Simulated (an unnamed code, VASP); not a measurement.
# BPO4 in two plane-wave programs

Aim: how closely do two programs agree when they are given the same cell, functional and k mesh?

Method: plane waves, with VASP 6.6.1 beside it; single point at LDA, in the unnamed code.

### 1. Starting point

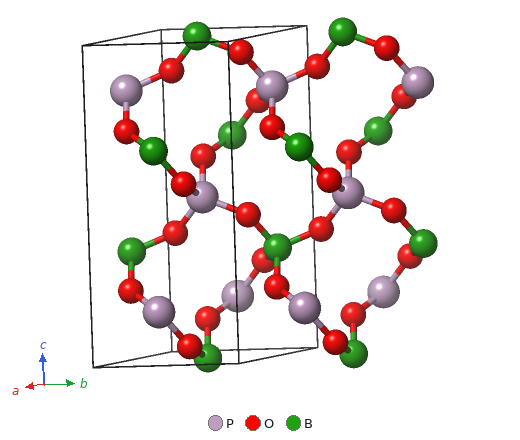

The starting structure, seen slightly off an axis (phosphorus pink, oxygen red, boron green). 1×2×1 cells are drawn. Some periodic images of atoms are drawn too.

### 2. VASP: single point, LDA

With cell and atoms fixed, the geometry can't cause a difference; cores, projectors, grids and the points listed under the comparison can.

Lines of VASP's logs that name or quote its potential files are left out.

File INCAR:

```
SYSTEM = BPO4
PREC = Accurate
ENCUT = 520
EDIFF = 1E-07
NELM = 100
ISMEAR = 0
SIGMA = 0.01
LREAL = .FALSE.
ALGO = Normal
GGA = CA
NBANDS = 66
LORBIT = 11
LWAVE = .FALSE.
LCHARG = .FALSE.
KPAR = 4
NCORE = 2
```

File POSCAR:

```
BPO4
1.0
    4.4605000000      0.0000000000      0.0000000000
   -2.2302500000      3.8629063136      0.0000000000
    0.0000000000      0.0000000000      9.9000000000
P O B
3 12 3
Direct
    0.5361000000      0.5361000000      0.5000000000
    0.0000000000      0.4639000000      0.1666666667
    0.4639000000      0.0000000000      0.8333333333
    0.5931000000      0.8646000000      0.9484333333
    0.1354000000      0.7285000000      0.2817666667
    0.2715000000      0.4069000000      0.6151000000
    0.8646000000      0.5931000000      0.0515666667
    0.7285000000      0.1354000000      0.7182333333
    0.4069000000      0.2715000000      0.3849000000
    0.5948000000      0.8768000000      0.4439433333
    0.1232000000      0.7180000000      0.7772766667
    0.2820000000      0.4052000000      0.1106100000
    0.8768000000      0.5948000000      0.5560566667
    0.7180000000      0.1232000000      0.2227233333
    0.4052000000      0.2820000000      0.8893900000
    0.5362000000      0.5362000000      0.0000000000
    0.0000000000      0.4638000000      0.6666666667
    0.4638000000      0.0000000000      0.3333333333
```

File KPOINTS:

```
Automatic mesh
0
Gamma
5 5 2
0 0 0
```

PAW data sets: P, O and B (PBE family, release 64).

Command:

```bash
$ mpirun -np 8 vasp_std
```

Numbers of over 12 decimals in the logs are rounded to 6 here.

What it wrote:

```text
[banner, memory and clock lines left out]
running    8 mpi-ranks, on    1 nodes
 distrk:  each k-point on    2 cores,    4 groups
 distr:  one band on    2 cores,    1 groups

 POSCAR found type information on POSCAR P O B
 POSCAR found :  3 types and      18 ions
|                                                                             |
|               ----> ADVICE to this user running VASP <----                  |
|                                                                             |
|     You have a (more or less) 'large supercell' and for larger cells it     |
|     might be more efficient to use real-space projection operators.         |
|     Therefore, try LREAL= Auto in the INCAR file.                           |
|     Mind: For very accurate calculation, you might also keep the            |
|     reciprocal projection scheme (i.e. LREAL=.FALSE.).                      |
|                                                                             |

|                                                                             |
|               ----> ADVICE to this user running VASP <----                  |
|                                                                             |
|     You enforced a specific xc type in the INCAR file but a different       |
|     [... a line on the potential file left out ...]
|     I HOPE YOU KNOW WHAT YOU ARE DOING!                                     |
|                                                                             |

 LDA part: xc-table for (Slater(with rela. corr.)+CA(PZ))
 , standard interpolation
 POSCAR, INCAR and KPOINTS ok, starting setup
 FFT: planning ... GRIDC
 FFT: planning ... GRID_SOFT
 FFT: planning ... GRID
 WAVECAR not read
 entering main loop
       N       E                     dE             d eps       ncg     rms          rms(c)
DAV:   1     0.547079203822E+03    0.54708E+03   -0.53444E+04  1328   0.141E+03
DAV:   2    -0.131294933269E+03   -0.67837E+03   -0.65792E+03  1600   0.333E+02
DAV:   3    -0.164913969634E+03   -0.33619E+02   -0.33398E+02  1656   0.756E+01
DAV:   4    -0.165326343741E+03   -0.41237E+00   -0.41137E+00  1624   0.912E+00
DAV:   5    -0.165333169495E+03   -0.68258E-02   -0.68208E-02  1600   0.112E+00    0.386E+01
DAV:   6    -0.151739940248E+03    0.13593E+02   -0.44964E+01  1574   0.269E+01    0.191E+01
DAV:   7    -0.151539370749E+03    0.20057E+00   -0.22066E+00  1568   0.545E+00    0.494E+00
DAV:   8    -0.151450909895E+03    0.88461E-01   -0.10427E-01  1632   0.150E+00    0.190E+00
DAV:   9    -0.151433982697E+03    0.16927E-01   -0.25687E-02  1632   0.717E-01    0.216E-01
DAV:  10    -0.151434030898E+03   -0.48201E-04   -0.80327E-04  1592   0.118E-01    0.108E-01
DAV:  11    -0.151434068837E+03   -0.37939E-04   -0.95414E-05  1616   0.480E-02    0.169E-02
DAV:  12    -0.151434069332E+03   -0.49537E-06   -0.78207E-06  1600   0.132E-02    0.813E-03
DAV:  13    -0.151434070072E+03   -0.73962E-06   -0.12122E-06  1592   0.517E-03    0.151E-03
DAV:  14    -0.151434070046E+03    0.26148E-07   -0.89053E-08  1024   0.238E-03
   1 F= -.15143407E+03 E0= -.15143407E+03  d E =-.970103E-18
```

Parts of OUTCAR (step 2):

```text
ion  position               nearest neighbor table
   1  0.536  0.536  0.500-  13 1.51  10 1.51   6 1.53   9 1.53
   2  0.000  0.464  0.167-  14 1.51  12 1.51   7 1.53   5 1.53
   3  0.464  0.000  0.833-  11 1.51  15 1.51   8 1.53   4 1.53
   4  0.593  0.865  0.948-  16 1.45   3 1.53
   5  0.135  0.728  0.282-  18 1.45   2 1.53
   6  0.272  0.407  0.615-  17 1.45   1 1.53
   7  0.865  0.593  0.052-  16 1.45   2 1.53
   8  0.728  0.135  0.718-  17 1.45   3 1.53
   9  0.407  0.272  0.385-  18 1.45   1 1.53
  10  0.595  0.877  0.444-  18 1.47   1 1.51
  11  0.123  0.718  0.777-  17 1.47   3 1.51
  12  0.282  0.405  0.111-  16 1.47   2 1.51
  13  0.877  0.595  0.556-  17 1.47   1 1.51
  14  0.718  0.123  0.223-  18 1.47   2 1.51
  15  0.405  0.282  0.889-  16 1.47   3 1.51
  16  0.536  0.536  0.000-   7 1.45   4 1.45  12 1.47  15 1.47
  17  0.000  0.464  0.667-   8 1.45   6 1.45  13 1.47  11 1.47
  18  0.464  0.000  0.333-   5 1.45   9 1.45  14 1.47  10 1.47

  LATTYP: Found a hexagonal cell.
 ALAT       =     4.4605000000
 C/A-ratio  =     2.2194821208

 Subroutine GETGRP returns: Found  6 space group operations
 (whereof  2 operations were pure point group operations)

The static configuration has the point symmetry C_2 .
 The point group associated with its full space group is D_3 .

 Found     10 irreducible k-points:

   k-points           NKPTS =     10   k-points in BZ     NKDIM =     10   number of bands    NBANDS=     66

   dimension x,y,z NGX =    36 NGY =   36 NGZ =   80
   dimension x,y,z NGXF=    72 NGYF=   72 NGZF=  160

   ENCUT  =  520.0 eV  38.22 Ry    6.18 a.u.   8.29  8.29 18.41*2*pi/ulx,y,z

   NELECT =      96.0000    total number of electrons

 k-points in reciprocal lattice and weights: Automatic mesh
   0.00000000  0.00000000  0.00000000       0.020
   0.20000000 -0.00000000  0.00000000       0.120
   0.40000000  0.00000000  0.00000000       0.120
   0.20000000  0.20000000  0.00000000       0.120
   0.40000000  0.20000000  0.00000000       0.120
   0.00000000  0.00000000  0.50000000       0.020
   0.20000000 -0.00000000  0.50000000       0.120
   0.40000000  0.00000000  0.50000000       0.120
   0.20000000  0.20000000  0.50000000       0.120
   0.40000000  0.20000000  0.50000000       0.120

 average (electrostatic) potential at core
       1 -86.7895       2 -86.7895       3 -86.7895       4 -71.8259       5 -71.8259
       6 -71.8259       7 -71.8259       8 -71.8259       9 -71.8259      10 -71.8239
      11 -71.8239      12 -71.8239      13 -71.8239      14 -71.8239      15 -71.8239
      16 -30.0286      17 -30.0286      18 -30.0286

 E-fermi :   1.9420

 k-point     1 :       0.0000    0.0000    0.0000
  band No.  band energies     occupation
    ...
     44       1.3966      2.00000
     45       1.3966      2.00000
     46       1.5052      2.00000
     47       1.5052      2.00000
     48       1.7785      2.00000
     49       9.1398      0.00000
     50       9.8108      0.00000
     51      10.2826      0.00000
     52      10.2826      0.00000
     53      10.9821      0.00000
    ...

 k-point     2 :       0.2000   -0.0000    0.0000
  band No.  band energies     occupation
    ...
     44       1.2620      2.00000
     45       1.2692      2.00000
     46       1.5670      2.00000
     47       1.6384      2.00000
     48       1.7342      2.00000
     49       9.7279      0.00000
     50      10.0953      0.00000
     51      10.4057      0.00000
     52      10.4462      0.00000
     53      10.8471      0.00000
    ...

 k-point     3 :       0.4000    0.0000    0.0000
  band No.  band energies     occupation
    ...
     44       1.0238      2.00000
     45       1.1939      2.00000
     46       1.5582      2.00000
     47       1.7674      2.00000
     48       1.7936      2.00000
     49      10.5338      0.00000
     50      10.5690      0.00000
     51      10.7729      0.00000
     52      10.8746      0.00000
     53      11.0451      0.00000
    ...

  Total        0.7621825      0.7621825     -0.8670628      0.0000000      0.0000000      0.0000000
  in kB        7.1587409      7.1587409     -8.1438211      0.0000000      0.0000000      0.0000000
  external PRESSURE =       2.0578869 kB  Pullay stress =       0.0000000 kB

  energy-cutoff  :      520.00
  volume of cell :      170.58
      direct lattice vectors                 reciprocal lattice vectors
     4.460500000  0.000000000  0.000000000     0.224190113  0.129436222  0.000000000
    -2.230250000  3.862906314  0.000000000     0.000000000  0.258872444  0.000000000
     0.000000000  0.000000000  9.900000000     0.000000000  0.000000000  0.101010101

 POSITION                                       TOTAL-FORCE (eV/Angst)
 -----------------------------------------------------------------------------------
      1.19564      2.07090      4.95000        -0.202734     -0.351146     -0.000000
     -1.03461      1.79200      1.65000        -0.202734      0.351146     -0.000000
      2.06923      0.00000      8.25000         0.405469     -0.000000     -0.000000
      0.71725      3.33987      9.38949         0.094300     -0.043812      0.099398
     -1.02079      2.81413      2.78949        -0.009208      0.103572      0.099398
      0.30354      1.57182      6.08949        -0.085092     -0.059760      0.099398
      2.53379      2.29109      0.51051        -0.085092      0.059760     -0.099398
      2.94750      0.52304      7.11051         0.094300      0.043812     -0.099398
      1.20946      1.04878      3.81051        -0.009208     -0.103572     -0.099398
      0.69762      3.38700      4.39504        -0.356101      0.574870     -0.459161
     -1.05179      2.77357      7.69504        -0.319802     -0.595828     -0.459161
      0.35416      1.56525      1.09504         0.675903      0.020958     -0.459161
      2.58441      2.29766      5.50496         0.675903     -0.020958      0.459161
      2.92787      0.47591      2.20496        -0.356101     -0.574870      0.459161
      1.17846      1.08934      8.80496        -0.319802      0.595828      0.459161
      1.19586      2.07129      0.00000        -0.106182     -0.183912     -0.000000
     -1.03439      1.79162      6.60000        -0.106182      0.183912     -0.000000
      2.06878      0.00000      3.30000         0.212363     -0.000000     -0.000000
 -----------------------------------------------------------------------------------
    total drift:                               -0.000003     -0.000005      0.000000

  FREE ENERGIE OF THE ION-ELECTRON SYSTEM (eV)
  ---------------------------------------------------
  free  energy   TOTEN  =      -151.4340700455 eV

  energy  without entropy=     -151.4340700455  energy(sigma->0) =     -151.43407005

 total charge
# of ion       s       p       d       tot
------------------------------------------
    1        0.897   1.537   0.000   2.434
    2        0.897   1.537   0.000   2.434
    3        0.897   1.537   0.000   2.434
    4        1.541   3.701   0.000   5.242
    5        1.541   3.701   0.000   5.242
    6        1.541   3.701   0.000   5.242
    7        1.541   3.701   0.000   5.242
    8        1.541   3.701   0.000   5.242
    9        1.541   3.701   0.000   5.242
   10        1.542   3.703   0.000   5.246
   11        1.542   3.703   0.000   5.246
   12        1.542   3.703   0.000   5.246
   13        1.542   3.703   0.000   5.246
   14        1.542   3.703   0.000   5.246
   15        1.542   3.703   0.000   5.246
   16        0.638   1.323   0.000   1.960
   17        0.638   1.323   0.000   1.960
   18        0.638   1.323   0.000   1.960
--------------------------------------------------
tot         23.105  53.004   0.000  76.110

[... 3 further parts left out ...]
```

The run ends at a pressure of 0.21 GPa, with forces up to 0.82 eV/Å.

[end of part 1 of 2]

[Lines on the potential files, build, host, timing and source positions are cut from VASP's logs without a mark.]

[Logs are printed without paths, hosts, clocks, repeated set-up lines and the standing remarks that a program may print on its own settings, such as how far it seeks lower states.]

[Hosts, paths, dates, database ids (printed as entryN), source tags and the programs' standing remarks are cut or masked in the printed files.]
